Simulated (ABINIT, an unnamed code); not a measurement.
**A GW chain in ABINIT: CuCl (R3m)**

Wanted: ground state, empty states, screening and self-energy for CuCl (R3m).

Method: LDA and many-body steps on it, plane waves, in ABINIT 10.8.3.

In doubt: a PseudoDojo file used here is known to give poor structures and forces, which bears on pressures, cells, forces and phonons.

### 1. The structure

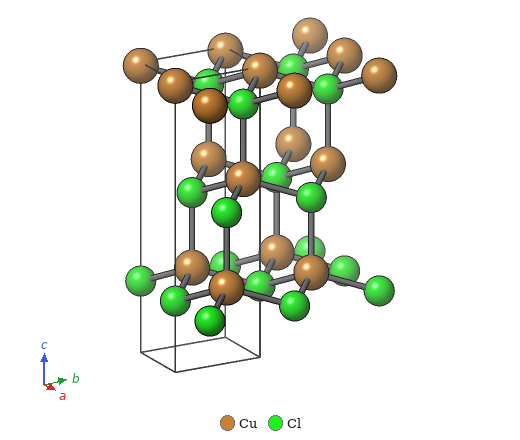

Start, viewed slightly off an axis; copper orange, chlorine green. 2×2×1 cells are drawn. This picture shows the conventional cell, with its axes. Bonds to atoms that aren't drawn are left out. Some periodic images of atoms are drawn too.

The cell and positions are those that the Materials Project relaxed with its own functionals (PBE, PBE+U or r2SCAN), kept fixed. This is not the form that CuCl usually takes at ambient conditions.

### 2. Ground state

This step: ABINIT 10.8.3; DFT, LDA, plane waves, norm-conserving pseudopotentials.

The ground-state density comes first.

The input, run.abi:

```
acell 3*1.0 Angstrom
rprim 
  1.917158992637 1.106872260478 3.068559507900
  -1.917158992637 1.106872260478 3.068559507900
  -0.000000000000 -2.213744520957 3.068559507900
ntypat 2
znucl 29 17
natom 2
typat 1 2
xred 
  0.987294000000 0.987294000000 0.987294000000
  0.245706000000 0.245706000000 0.245706000000
pp_dirpath "pseudos"
pseudos "Cu.upf, Cl.upf"
ecut 38
ngkpt 6 6 6
nshiftk 1
shiftk 0 0 0
kptopt 1
chksymbreak 0
nband 18
occopt 1
tolvrs 1e-10
nstep 60
prtwf 0
optforces 0
optstress 0
indata_prefix "in"
outdata_prefix "out"
tmpdata_prefix "tmp"
```

The run is started by

```sh
$ OMP_NUM_THREADS=1 mpirun -n 4 abinit run.abi > log
```

Numbers of over 12 decimals in the logs are rounded to 6 here.

The program printed:

```text
.Version 10.8.3 of ABINIT. v10.8.2 released Aug 2026.

 Symmetries : space group R3 m (#160); Bravais hR (rhombohedral)
================================================================================
 Values of the parameters that define the memory need of the present run
     intxc =       0    ionmov =       0      iscf =       7    lmnmax =       6
     lnmax =       6     mgfft =      40  mpssoang =       3    mqgrid =    3001
     natom =       2  nloc_mem =       1    nspden =       1   nspinor =       1
    nsppol =       1      nsym =       6    n1xccc =    2501    ntypat =       2
    occopt =       1   xclevel =       1
-    mband =          18        mffmem =           1         mkmem =           8
       mpw =        2966          nfft =       64000          nkpt =          32
================================================================================
  Rough estimation (10% accuracy) of disk space for files :
================================================================================

--------------------------------------------------------------------------------
------------- Echo of variables that govern the present computation ------------
--------------------------------------------------------------------------------
 -outvars: echo values of preprocessed input variables --------
            acell      1.8897261259E+00  1.8897261259E+00  1.8897261259E+00 Bohr

      chksymbreak           0
             ecut      3.80000000E+01 Hartree
-          fftalg         312

              ixc       -1012
              kpt      0.00000000E+00  0.00000000E+00  0.00000000E+00
                       1.66666667E-01  0.00000000E+00  0.00000000E+00
                       3.33333333E-01  0.00000000E+00  0.00000000E+00
                       5.00000000E-01  0.00000000E+00  0.00000000E+00
                       1.66666667E-01  1.66666667E-01  0.00000000E+00
                       3.33333333E-01  1.66666667E-01  0.00000000E+00
                       5.00000000E-01  1.66666667E-01  0.00000000E+00
                      -3.33333333E-01  1.66666667E-01  0.00000000E+00
                      -1.66666667E-01  1.66666667E-01  0.00000000E+00
   [... 21 further rows ...]
                      -3.33333333E-01  5.00000000E-01  3.33333333E-01
                       5.00000000E-01  5.00000000E-01  5.00000000E-01
         kptrlatt        6    0    0      0    6    0      0    0    6
          kptrlen      4.29014447E+01
P           mkmem           8
            natom           2
            nband          18
            ngfft          40      40      40
             nkpt          32
            nstep          60
             nsym           6
           ntypat           2
              occ      2.000000  2.000000  2.000000  2.000000  2.000000  2.000000
                       2.000000  2.000000  2.000000  2.000000  2.000000  2.000000
                       2.000000  0.000000  0.000000  0.000000  0.000000  0.000000
        optforces           0
        optstress           0
            prtwf           0
            rprim      1.9171589926E+00  1.1068722605E+00  3.0685595079E+00
[...]
spgroup         160

           tolvrs      1.00000000E-10

             xred      9.8729400000E-01  9.8729400000E-01  9.8729400000E-01
[...]
znucl       29.00000   17.00000

================================================================================

 chkinp: Checking input parameters for consistency.

================================================================================
== DATASET  1 ==================================================================
-   mpi_nproc: 4, omp_nthreads: 1 (-1 if OMP is not activated)

--- !DatasetInfo
iteration_state: {dtset: 1, }
dimensions: {natom: 2, nkpt: 32, mband: 18, nsppol: 1, nspinor: 1, nspden: 1, mpw: 2966, }
cutoff_energies: {ecut:  38.0, pawecutdg:  -1.0, }
electrons: {nelect:   2.60000000E+01, charge:   0.00000000E+00, occopt:   1.00000000E+00, tsmear:   1.00000000E-02, }

 Real(R)+Recip(G) space primitive vectors, cartesian coordinates (Bohr,Bohr^-1):
 R(1)=  3.6229054  2.0916854  5.7987371  G(1)=  0.1380108  0.0796806  0.0574838
 R(2)= -3.6229054  2.0916854  5.7987371  G(2)= -0.1380108  0.0796806  0.0574838
 R(3)=  0.0000000 -4.1833709  5.7987371  G(3)=  0.0000000 -0.1593611  0.0574838
 Unit cell volume ucvol=  2.6365623E+02 bohr^3
 Angles (23,13,12)=  6.08862747E+01  6.08862747E+01  6.08862747E+01 degrees

 getcut: wavevector=  0.0000  0.0000  0.0000  ngfft=  40  40  40
         ecut(hartree)=     38.000   => boxcut(ratio)=   2.01632

--- Pseudopotential description ------------------------------------------------
- Cu Generated using ONCVPSP code by D. R. Hamann
- 29.00000  19.00000  180309                  znucl, zion, pspdat
12 -1012 2 -1 1456                            pspcod,pspxc,lmax,lloc,mmax
     nproj     2     2     2
  pspatm : epsatm=   21.75811831
         --- l  ekb(1:nproj) -->
[...]
pspatm: atomic psp has been read  and splines computed

- Cl Generated using ONCVPSP code by D. R. Hamann
- 17.00000   7.00000  180309                  znucl, zion, pspdat
12 -1012 2 -1 1016                            pspcod,pspxc,lmax,lloc,mmax
     nproj     2     2     2
  pspatm : epsatm=    8.88507506
         --- l  ekb(1:nproj) -->
[...]
2   -2.920207   -0.831515
 pspatm: atomic psp has been read  and splines computed

   7.96723027E+02                                ecore*ucvol(ha*bohr**3)
--------------------------------------------------------------------------------

_setup2: Arith. and geom. avg. npw (full set) are    2950.894    2950.874

================================================================================

--- !BeginCycle
iteration_state: {dtset: 1, }
solver: {iscf: 7, nstep: 60, nline: 4, wfoptalg: 0, }
tolerances: {tolvrs: 1.00E-10, }

     iter   Etot(hartree)      deltaE(h)  residm     vres2
 ETOT  1  -203.92785737148    -2.039E+02 3.333E-01 4.304E+03
 ETOT  2  -203.97204283237    -4.419E-02 1.737E-01 9.704E+03
 ETOT  3  -205.62172574229    -1.650E+00 3.271E-02 1.418E+03
 ETOT  4  -205.77194226635    -1.502E-01 2.146E-03 5.896E+02
 ETOT  5  -205.84497947862    -7.304E-02 2.795E-02 1.982E+02
 ETOT  6  -205.87732576075    -3.235E-02 3.400E-03 3.547E+01
 ETOT  7  -205.88338754746    -6.062E-03 5.662E-04 4.808E+00
 ETOT  8  -205.88437625332    -9.887E-04 2.646E-04 1.539E-01
 ETOT  9  -205.88440736908    -3.112E-05 2.626E-04 2.016E-02
 ETOT 10  -205.88441191621    -4.547E-06 1.038E-04 1.438E-04
 ETOT 11  -205.88441195409    -3.788E-08 9.689E-05 9.519E-06
 ETOT 12  -205.88441195652    -2.429E-09 4.324E-05 1.639E-07
 ETOT 13  -205.88441195655    -3.197E-11 3.551E-05 5.238E-09
 ETOT 14  -205.88441195655    -3.666E-12 1.812E-05 2.937E-11

 At SCF step   14       vres2   =  2.94E-11 < tolvrs=  1.00E-10 =>converged.

--- !ResultsGS
iteration_state: {dtset: 1, }
comment   : Summary of ground state results
lattice_vectors:
- [  3.6229054,   2.0916854,   5.7987371, ]
- [ -3.6229054,   2.0916854,   5.7987371, ]
- [ -0.0000000,  -4.1833709,   5.7987371, ]
lattice_lengths: [   7.15024,    7.15024,    7.15024, ]
lattice_angles: [ 60.886,  60.886,  60.886, ] # degrees, (23, 13, 12)
lattice_volume:   2.6365623E+02
convergence: {deltae: -3.666E-12, res2:  2.937E-11, residm:  1.812E-05, diffor:  0.000E+00, }
etotal    :  -2.05884412E+02
entropy   :   0.00000000E+00
fermie    :   1.54294507E-01
cartesian_stress_tensor: null
pressure_GPa: null
xred      :
- [  9.8729E-01,   9.8729E-01,   9.8729E-01, Cu]
- [  2.4571E-01,   2.4571E-01,   2.4571E-01, Cl]
cartesian_forces: null
force_length_stats: {min: null, max: null, mean: null, }

 Integrated electronic density in atomic spheres:
 ------------------------------------------------
 Atom  Sphere_radius  Integrated_density
    1        2.00000         17.37448944
    2        2.00000          5.05684535
================================================================================

 ----iterations are completed or convergence reached----

 Mean square residual over all n,k,spin=   62.478E-09; max=  18.124E-06
 reduced coordinates (array xred) for    2 atoms
       0.987294000000      0.987294000000      0.987294000000
       0.245706000000      0.245706000000      0.245706000000
 rms dE/dt=  0.0000E+00; max dE/dt=  0.0000E+00; dE/dt below (all hartree)
    1       0.000000000000      0.000000000000      0.000000000000
    2       0.000000000000      0.000000000000      0.000000000000

 cartesian coordinates (angstrom) at end:
    1      0.000000    -9.9e-13     9.088711
    2      0.000000    -2.5e-13     2.261890
 length scales=  1.889726125908  1.889726125908  1.889726125908 bohr
              =  1.000000000000  1.000000000000  1.000000000000 angstroms
 prteigrs : about to open file out_EIG
 Fermi (or HOMO) energy (hartree) =   0.15429   Average Vxc (hartree)=  -0.37769
 Eigenvalues (hartree) for nkpt=  32  k points:
 kpt#   1, nband= 18, wtk=  0.00463, kpt=  0.0000  0.0000  0.0000 (reduced coord)
  -3.90346   -2.35487   -2.35487   -2.35434   -0.46803   -0.03010   -0.03010   -0.02095
   0.09479    0.09479    0.14990    0.15429    0.15429    0.16882    0.39183    0.39183
   0.40356    0.57511
 prteigrs : prtvol=0 or 1, do not print more k-points.

--- !EnergyTerms
iteration_state     : {dtset: 1, }
comment             : Components of total free energy in Hartree
kinetic             :  9.29719712615016E+01
hartree             :  8.44595412934844E+01
xc                  : -2.75326381682368E+01
Ewald energy        : -1.02829593756506E+02
psp_core            :  3.02182515894417E+00
local_psp           : -2.24350180242071E+02
non_local_psp       : -3.16253375036678E+01
total_energy        : -2.05884411956551E+02
total_energy_eV     : -5.60240025577638E+03
band_energy         : -2.20313119447940E+01

== END DATASET(S) ==============================================================
================================================================================

 -outvars: echo values of variables after computation  --------
           etotal     -2.0588441196E+02
            nband          18
             nkpt          32
          spgroup         160
 [... the other variables as echoed above ...]

 Calculation completed.
```

The job ended after 22 s (4 MPI ranks of Arm Neoverse V1, shared host; peak memory 0.3 GiB).

This step gave:

```yaml
total_energy: -5602.4003 eV
gap: 0.3954 eV
k_of_the_valence_top: 0, 0, 0
k_of_the_conduction_bottom: 0, 0, 0
least_direct_gap: 0.3954 eV
```

The gap is direct, at Γ.

(Part 1 of 3 ends here.)

[Paths, hosts, dates, memory and timing lines, banners, echoed tables and standing remarks are left out of the program output.]

[Logs are printed without paths, hosts, clocks, repeated set-up lines and the standing remarks that a program may print on its own settings, such as how far it seeks lower states.]

[Runs of the session that timed out or met a known fault of the program may be left out.]

[Hosts, paths, dates, database ids (printed as entryN), source tags and the programs' standing remarks are cut or masked in the printed files.]

[G0W0 gaps are taken among the corrected bands and points alone; a level outside them can change the order at an edge.]

[Where the unnamed code stands beside ABINIT at settings called matched, ABINIT's density can come from a denser mesh and the files from another edition; pairs whose starting gaps differed by over 0.03 eV were left out, so agreement reads better than it is.]
